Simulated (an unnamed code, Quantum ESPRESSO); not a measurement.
# Lattice dynamics of BP (F-43m) in two programs

How does BP (F-43m) vibrate, and is this structure a minimum?

Calculated with Quantum ESPRESSO 7.5; DFT LDA, scalar-relativistic, plane waves, PseudoDojo norm-conserving pseudopotentials.

**What experiment says.**

For BP, zinc blende (metal-flux-grown single crystal, 100 K), “Thermal expansion coefficients of high thermal conducting BAs and BP materials” (2019, arxiv:1906.04101) gives, by single-crystal XRD (Mo K-alpha): lattice constant a (cubic a at 100 K) 4.5383 ± 0.0008 Å.

For BP, zinc blende (synthetic BP; powder or crystal not specified, 300 K), “Boron phosphide under pressure: in situ study by Raman scattering and X-ray diffraction” (2015, arxiv:1505.05714) gives, by Raman scattering, 514.5 nm, backscattering: Raman mode (TO at Gamma (T2), ambient spectrum) 794 cm⁻¹ [very weak band; the pressure fit in the same paper quotes about 797 cm-1].

### 1. The starting structure

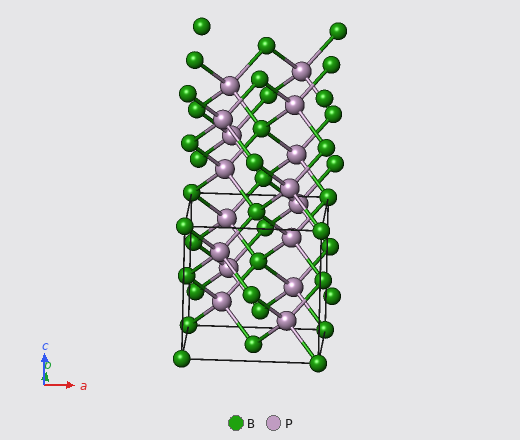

Start, viewed slightly off an axis; boron green, phosphorus pink. 1×2×2 cells are drawn. This picture shows the conventional cell, with its axes. Bonds to atoms that aren't drawn are left out. Some periodic images of atoms are drawn too.

### 2. A probe with smearing

Before anything dear is run, a loose run with smearing shows whether this is a metal and how far the cell is from rest.

probe.in

```
&control
   calculation = 'scf'
   prefix = 'x'
   outdir = './tmp'
   pseudo_dir = './pseudo'
   tprnfor = .true.
   tstress = .true.
   verbosity = 'high'
/
&system
   ibrav = 0
   nat = 2
   ntyp = 2
   ecutwfc = 76.0
   occupations = 'smearing'
   smearing = 'gaussian'
   degauss = 0.01
/
&electrons
   conv_thr = 1.0d-07
   mixing_beta = 0.7
   electron_maxstep = 100
/
ATOMIC_SPECIES
 B      10.8100  B.upf
 P      30.9738  P.upf
CELL_PARAMETERS angstrom
    -2.269000000    0.000000000    2.269000000
     0.000000000    2.269000000    2.269000000
    -2.269000000    2.269000000    0.000000000
ATOMIC_POSITIONS crystal
 B      0.000000000   0.000000000   0.000000000
 P      0.250000000   0.250000000   0.250000000
K_POINTS automatic
 6 6 6 0 0 0
```

Command:

```sh
$ OMP_NUM_THREADS=1 mpirun -n 2 pw.x -nk 2 -in probe.in > probe.out
```

The log of the run:

```text
[banners, grids, parts of the stress and lines that vanish by symmetry left out]
Program PWSCF v.7.5
     Message from routine setup:
     using ibrav=0 with symmetry is DISCOURAGED, use correct ibrav instead
[...]
kinetic-energy cutoff     =      76.0000  Ry
     charge density cutoff     =     304.0000  Ry
     scf convergence threshold =      1.0E-07
[...]
Exchange-correlation= SLA  PW   NOGX NOGC
                           (   1   4   0   0   0   0   0)
[...]
24 Sym. Ops. (no inversion) found
[...]
(     0          1          0      )
                  (     0          0          1      )
[...]
(  0.0000000  1.0000000  0.0000000 )
                  ( -0.0000000 -0.0000000  1.0000000 )
[...]
(     1          0         -1      )
                  (     0          0         -1      )
[...]
(  0.0000000  1.0000000  0.0000000 )
[...]
(    -1          0          1      )
                  (    -1          0          0      )
[...]
( -0.0000000 -0.0000000  1.0000000 )
                  (  0.0000000 -1.0000000 -0.0000000 )
[...]
number of k points=    16  Gaussian smearing, width (Ry)=  0.0100
[...]
End of self-consistent calculation
[...]
the Fermi energy is     9.6465 ev
!    total energy              =     -19.88979683 Ry
[...]
convergence has been achieved in   6 iterations
[...]
atom    1 type  1   force =    -0.00000000   -0.00000000    0.00000000
     atom    2 type  2   force =     0.00000000    0.00000000   -0.00000000
[...]
Total force =     0.000000     Total SCF correction =     0.000000
[...]
total   stress  (Ry/bohr**3)                   (kbar)     P=      -54.65
[...]
XML data file, charge density, pseudopotentials, collected wavefunctions

   JOB DONE.
```

The job ended after 2.5 s (2 MPI ranks of Arm Neoverse V1, shared host; 4.8 s of CPU time).

Read from the output:

* volume per atom: 11.68 Å³
* pressure: -5.465 GPa
* gap on the k-mesh: 1.315 eV

A gap of 1.3 eV opens on this mesh, so the crystal is taken as an insulator; the start stands at -5.5 GPa.

### 3. Relaxation

Frequencies change by per cents with a per cent of volume, so the structure is first brought to rest at this level of theory.

relax.in

```
&control
   calculation = 'vc-relax'
   prefix = 'x'
   outdir = './tmp'
   pseudo_dir = './pseudo'
   tprnfor = .true.
   tstress = .true.
   forc_conv_thr = 2.0d-05
   etot_conv_thr = 1.0d-07
   nstep = 40
/
&system
   ibrav = 0
   nat = 2
   ntyp = 2
   ecutwfc = 76.0
   occupations = 'fixed'
   nbnd = 6
/
&electrons
   conv_thr = 1.0d-11
   mixing_beta = 0.7
   electron_maxstep = 100
/
&ions
/
&cell
   press_conv_thr = 0.1
/
ATOMIC_SPECIES
 B      10.8100  B.upf
 P      30.9738  P.upf
CELL_PARAMETERS angstrom
    -2.269000000    0.000000000    2.269000000
     0.000000000    2.269000000    2.269000000
    -2.269000000    2.269000000    0.000000000
ATOMIC_POSITIONS crystal
 B      0.000000000   0.000000000   0.000000000
 P      0.250000000   0.250000000   0.250000000
K_POINTS automatic
 8 8 8 0 0 0
```

Command:

```sh
$ OMP_NUM_THREADS=1 mpirun -n 2 pw.x -nk 2 -in relax.in > relax.out
```

The log of the run:

```text
[banners, grids, parts of the stress and lines that vanish by symmetry left out]
[banner, memory and clock lines left out]
Program PWSCF v.7.5

[...]
kinetic-energy cutoff     =      76.0000  Ry
     charge density cutoff     =     304.0000  Ry
     scf convergence threshold =      1.0E-11
[...]
energy convergence thresh.=      1.0E-07
     force convergence thresh. =      2.0E-05
     press convergence thresh. =      1.0E-01
     Exchange-correlation= SLA  PW   NOGX NOGC
                           (   1   4   0   0   0   0   0)
[...]
24 Sym. Ops. (no inversion) found
[...]
number of k points=    29
[...]
End of self-consistent calculation
[...]
highest occupied, lowest unoccupied level (ev):     9.0230   10.2528
!    total energy              =     -19.89092409 Ry
[...]
convergence has been achieved in  10 iterations
[...]
atom    1 type  1   force =     0.00000000    0.00000000    0.00000000
     atom    2 type  2   force =     0.00000000    0.00000000    0.00000000
     Total force =     0.000000     Total SCF correction =     0.000000
[...]
total   stress  (Ry/bohr**3)                   (kbar)     P=      -55.77
[...]
number of bfgs steps    =   0
[...]
CELL_PARAMETERS (angstrom)
[...]
ATOMIC_POSITIONS (crystal)
B                0.0000000000        0.0000000000        0.0000000000
P                0.2500000000        0.2500000000        0.2500000000
[...]
New effective cutoffs (rho, wfc):  308.59   77.46
[...]
End of self-consistent calculation
[...]
highest occupied, lowest unoccupied level (ev):     9.4118   10.6133
!    total energy              =     -19.89192211 Ry
[...]
convergence has been achieved in   7 iterations
[...]
atom    1 type  1   force =     0.00000000    0.00000000    0.00000000
     atom    2 type  2   force =     0.00000000    0.00000000    0.00000000
     Total force =     0.000000     Total SCF correction =     0.000000
[...]
total   stress  (Ry/bohr**3)                   (kbar)     P=       -9.28
[...]
number of bfgs steps    =   1
[...]
CELL_PARAMETERS (angstrom)
[...]
ATOMIC_POSITIONS (crystal)
B                0.0000000000        0.0000000000        0.0000000000
P                0.2500000000        0.2500000000        0.2500000000
[...]
New effective cutoffs (rho, wfc):  309.75   77.75
[...]
End of self-consistent calculation
[...]
highest occupied, lowest unoccupied level (ev):     9.4889   10.6848
!    total energy              =     -19.89194793 Ry
[...]
convergence has been achieved in   9 iterations
[...]
atom    1 type  1   force =    -0.00000000    0.00000000   -0.00000000
     atom    2 type  2   force =     0.00000000   -0.00000000    0.00000000
     Total force =     0.000000     Total SCF correction =     0.000000
[...]
total   stress  (Ry/bohr**3)                   (kbar)     P=        0.45
[...]
number of bfgs steps    =   2
[...]
CELL_PARAMETERS (angstrom)
[...]
ATOMIC_POSITIONS (crystal)
B               -0.0000000000       -0.0000000000        0.0000000000
P                0.2500000000        0.2500000000        0.2500000000
[...]
New effective cutoffs (rho, wfc):  309.69   77.73
[...]
End of self-consistent calculation
[...]
highest occupied, lowest unoccupied level (ev):     9.4854   10.6816
!    total energy              =     -19.89194799 Ry
[...]
convergence has been achieved in   6 iterations
[...]
atom    1 type  1   force =    -0.00000000    0.00000000   -0.00000000
     atom    2 type  2   force =     0.00000000   -0.00000000    0.00000000
     Total force =     0.000000     Total SCF correction =     0.000000
[...]
total   stress  (Ry/bohr**3)                   (kbar)     P=       -0.00
[...]
bfgs converged in   4 scf cycles and   3 bfgs steps
[...]
End of BFGS Geometry Optimization
     Final enthalpy           =     -19.8919479863 Ry
     File ./tmp/x.bfgs deleted, as requested
[...]
CELL_PARAMETERS (angstrom)
[...]
ATOMIC_POSITIONS (crystal)
B               -0.0000000000       -0.0000000000        0.0000000000
P                0.2500000000        0.2500000000        0.2500000000
[...]
Final scf calculation at the relaxed structure.
[...]
kinetic-energy cutoff     =      76.0000  Ry
     charge density cutoff     =     304.0000  Ry
     scf convergence threshold =      1.0E-13
[...]
press convergence thresh. =      1.0E-01
     Exchange-correlation= SLA  PW   NOGX NOGC
                           (   1   4   0   0   0   0   0)
[...]
24 Sym. Ops. (no inversion) found
[...]
number of k points=    29
[...]
c_bands:  1 eigenvalues not converged
     c_bands:  1 eigenvalues not converged
     c_bands:  1 eigenvalues not converged
     c_bands:  1 eigenvalues not converged
     c_bands:  1 eigenvalues not converged
     c_bands:  1 eigenvalues not converged
     c_bands:  1 eigenvalues not converged
     c_bands:  1 eigenvalues not converged
[...]
End of self-consistent calculation
[...]
highest occupied, lowest unoccupied level (ev):     9.4855   10.6816
!    total energy              =     -19.89193112 Ry
[...]
convergence has been achieved in  12 iterations
[...]
atom    1 type  1   force =    -0.00000000    0.00000000   -0.00000000
     atom    2 type  2   force =    -0.00000000   -0.00000000    0.00000000
     Total force =     0.000000     Total SCF correction =     0.000000
[...]
total   stress  (Ry/bohr**3)                   (kbar)     P=       -0.14
[...]
XML data file, charge density, pseudopotentials, collected wavefunctions
```

Run time: 18 s. Hardware: 2 MPI ranks; 36 s of CPU time.

Step by step:

```
step  energy less that of the first step (eV)  largest force (eV/Å)  pressure (GPa)  volume (Å³)
   1                                   0.0000                0.0000           -5.58        23.36
   2                                  -0.0136                0.0000           -0.93        22.71
   3                                  -0.0139                0.0000            0.04        22.58
   4                                  -0.0139                0.0000            0.00        22.58
   5                                  -0.0137                0.0000           -0.01        22.58
```

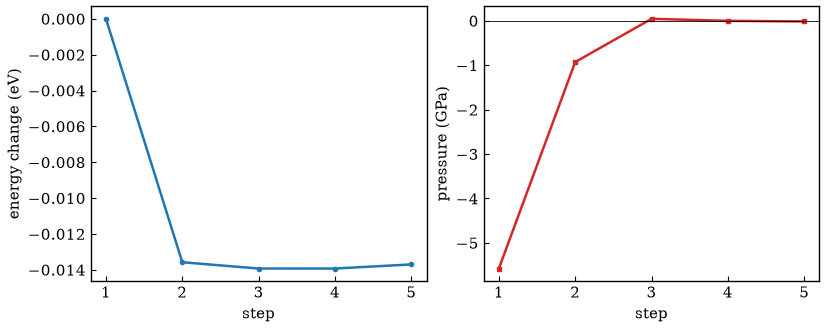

Energy and pressure along the relaxation.

```
conventional cell, symmetrised  before  after  change
                         a (Å)   4.538  4.487  -1.1 %
                         b (Å)   4.538  4.487  -1.1 %
                         c (Å)   4.538  4.487  -1.1 %
              volume (Å³/atom)   11.68  11.29  -3.3 %
```

Final coordinates:

```
B P
1.0
    -2.24349    0.00000    2.24349
     0.00000    2.24349    2.24349
    -2.24349    2.24349    0.00000
B P
1 1
Cartesian
  0.0000 0.0000 0.0000
  -1.1217 1.1217 1.1217
```

The last row of the table of steps is pw.x's closing run on a basis chosen anew for the final cell, so its energy can jump.

This step gave:

* volume per atom: 11.29 Å³
* pressure: -0.01400 GPa
* gap on the k-mesh: 1.196 eV

The volume changes by -3.3 % from the cell with which this run began.

### 4. Ground state

Perturbation theory inherits every error of the wavefunctions, so the threshold is set near the limit of the arithmetic. With a gap, occupations are fixed, which also allows the response to an electric field.

scf.in

```
&control
   calculation = 'scf'
   prefix = 'x'
   outdir = './tmp'
   pseudo_dir = './pseudo'
   tprnfor = .true.
   tstress = .true.
/
&system
   ibrav = 0
   nat = 2
   ntyp = 2
   ecutwfc = 76.0
   occupations = 'fixed'
   nbnd = 6
/
&electrons
   conv_thr = 1.0d-12
   mixing_beta = 0.7
   electron_maxstep = 100
/
ATOMIC_SPECIES
 B      10.8100  B.upf
 P      30.9738  P.upf
CELL_PARAMETERS angstrom
    -2.243490855    0.000000000    2.243490855
     0.000000000    2.243490855    2.243490855
    -2.243490855    2.243490855    0.000000000
ATOMIC_POSITIONS crystal
 B      0.000000000   0.000000000   0.000000000
 P      0.250000000   0.250000000   0.250000000
K_POINTS automatic
 8 8 8 0 0 0
```

Command:

```sh
$ OMP_NUM_THREADS=1 mpirun -n 2 pw.x -nk 2 -in scf.in > scf.out
```

The log of the run:

```text
[banners, grids, parts of the stress and lines that vanish by symmetry left out]
[banner, memory and clock lines left out]
Program PWSCF v.7.5

[...]
kinetic-energy cutoff     =      76.0000  Ry
     charge density cutoff     =     304.0000  Ry
     scf convergence threshold =      1.0E-12
[...]
Exchange-correlation= SLA  PW   NOGX NOGC
                           (   1   4   0   0   0   0   0)
[...]
24 Sym. Ops. (no inversion) found
[...]
number of k points=    29
[...]
End of self-consistent calculation
[...]
highest occupied, lowest unoccupied level (ev):     9.4855   10.6816
!    total energy              =     -19.89193112 Ry
[...]
convergence has been achieved in  10 iterations
[...]
atom    1 type  1   force =     0.00000000   -0.00000000    0.00000000
     atom    2 type  2   force =    -0.00000000   -0.00000000    0.00000000
     Total force =     0.000000     Total SCF correction =     0.000000
[...]
total   stress  (Ry/bohr**3)                   (kbar)     P=       -0.14
[...]
XML data file, charge density, pseudopotentials, collected wavefunctions
```

The job ended after 4.9 s (2 MPI ranks; 9.3 s of CPU time).

The cell stands at -0.014 GPa, close enough for phonons.

(Continued in part 2 of 4.)

[Host names and launcher messages were left out of these logs when they were recorded.]

[Logs are printed without paths, hosts, clocks, repeated set-up lines and the standing remarks that a program may print on its own settings, such as how far it seeks lower states.]

[Hosts, paths, dates, database ids (printed as entryN), source tags and the programs' standing remarks are cut or masked in the printed files.]
